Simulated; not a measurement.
## Tc (Fm-3m, 1 atom in the cell): heat capacity C_V against temperature, fitted and tested on a withheld row

This is not the structure that Tc takes at ambient pressure and room temperature (hexagonal, No. 194); it is a model or a phase of other conditions.

System: Tc (Fm-3m, 1 atom in the cell), 1 Tc in the cell. Cell as run: a = 2.710, b = 2.710, c = 2.710 Å, angles 60.0, 60.0, 60.0°, 1 atoms. From the study “Tc (Fm-3m, 1 atom in the cell): phonons and vibrational spectra”.

Method: DFT PBEsol, scalar-relativistic, plane waves, PAW. Settings shared by all rows: cutoff 500 eV, 20×20×20 k-mesh, 4×4×4 q-mesh, Methfessel-Paxton occupations, smearing width 0.2 eV, PAW set dft. These are harmonic frequencies at zero temperature: anharmonic shifts, linewidths and thermal expansion are left out.

Harmonic thermodynamic functions per atom, from the density of states. Interpolated from a 4×4×4 q mesh.

Computed values, one withheld:

```tsv
temperature (K)	heat capacity C_V (J/mol-atom/K)
0	0.00
50	7.44
100	17.47
200	22.71
300	23.91
400	24.36
500	24.56
600	24.68
700	24.75
800	24.79
900	24.82
1000	?
```

Fit the rows given and predict the heat capacity C_V at temperature = 1000 K.

**Law.** At high temperature the harmonic heat capacity approaches 3R as C_V = 3R (1 − Θ²/20T² + b/T⁴), a parabola in 1/T², with Θ the second-moment Debye temperature. Only rows above 0.85 × 3R are used. In symbols, C_V = c0 + c1 w + c2 w², w = 10⁴/T², with heat capacity C_V in J/mol-atom/K.

**Fit.** Least squares on 8 rows gives c0 = 24.9397, c1 = -9.4982 and c2 = 2.3132.

```tsv
temperature (K)	w	computed	fit	computed − fit
200	0.25	22.71	22.710	0.000
300	0.11111	23.91	23.913	-0.003
400	0.0625	24.36	24.355	0.005
500	0.04	24.56	24.563	-0.003
600	0.027778	24.68	24.678	0.002
700	0.020408	24.75	24.747	0.003
800	0.015625	24.79	24.792	-0.002
900	0.012346	24.82	24.823	-0.003
```

The intercept, 24.94, stands against 3R = 24.94 J/(mol K). From the linear term, Θ = √(−20 × 10⁴ c1 / c0) = 276 K.

**Prediction.** At temperature = 1000 K, w = 0.01, so the law predicts 24.845 J/mol-atom/K. The computed value is 24.85 J/mol-atom/K, within one unit of its last digit of the prediction. The row lies beyond the fitted rows, so this is an extrapolation. The miss is of the size of the rounding of the printed values.

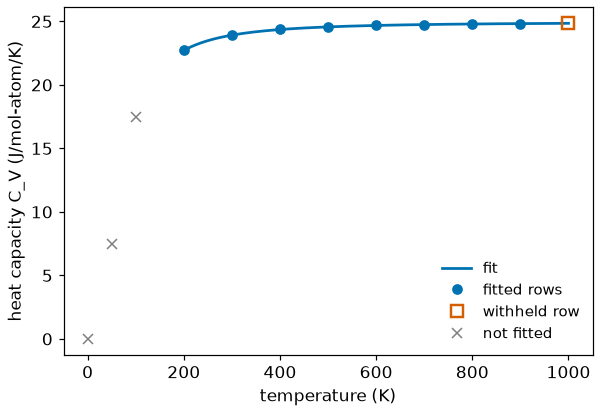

The rows, the fitted law and the withheld row.

Cost of the run (DFPT phonons, PBEsol, Tc, 1 atom, k-mesh 20×20×20, cutoff 500 eV, q-mesh 4×4×4): 2.4 min of wall time on 4 threads of Intel Xeon Platinum 8488C (Sapphire Rapids), shared host.

[Logs are printed without paths, hosts, clocks, repeated set-up lines and the standing remarks that a program may print on its own settings, such as how far it seeks lower states.]

[Hosts, paths, dates, database ids (printed as entryN), source tags and the programs' standing remarks are cut or masked in the printed files.]
